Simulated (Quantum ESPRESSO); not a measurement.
# BaO₂: electron bands

BaO₂, tetragonal, space group I4/mmm (No. 139), with a = 3.802 Å and c = 6.779 Å. These bands were calculated in Quantum ESPRESSO with the LDA functional (a plane-wave cutoff of 980 eV). Dots are the computed points. Zero is the top of the valence band.

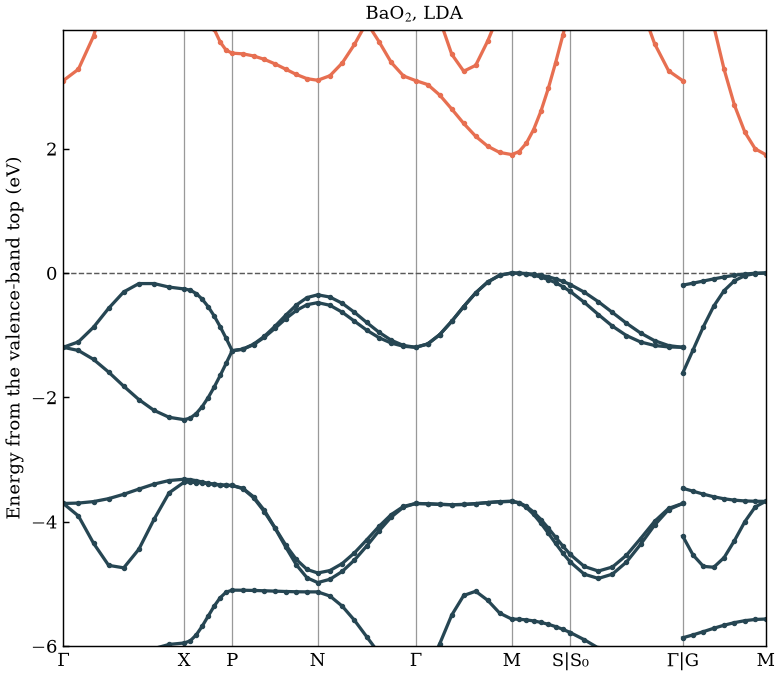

Both band edges lie at M on this path. The gap is 1.91 eV and direct on this path, to within 0.01 eV. The uppermost set of filled bands, two in number, spans 2.4 eV on these lines. Gaps from LDA tend to fall short of measured ones, often by a third or more. Spin–orbit coupling isn't included.

Measured cost of this study's runs, whether or not they are used above (Quantum ESPRESSO's pw.x, LDA, BaO2, 3 atoms, cutoff 72 Ry), all on 4 MPI ranks of Intel Xeon Platinum 8259CL at 2.50GHz (Skylake/Cascade Lake), shared host:

| run | k-mesh | wall time |
| --- | --- | --- |
| SCF | 8×8×8 | 30 s |
| bands at fixed density | – | 8.8 s |

Each time is that of one step. Some steps read the files of earlier runs, which need not all be listed here.

[This study's Quantum ESPRESSO runs used version 7.5.]
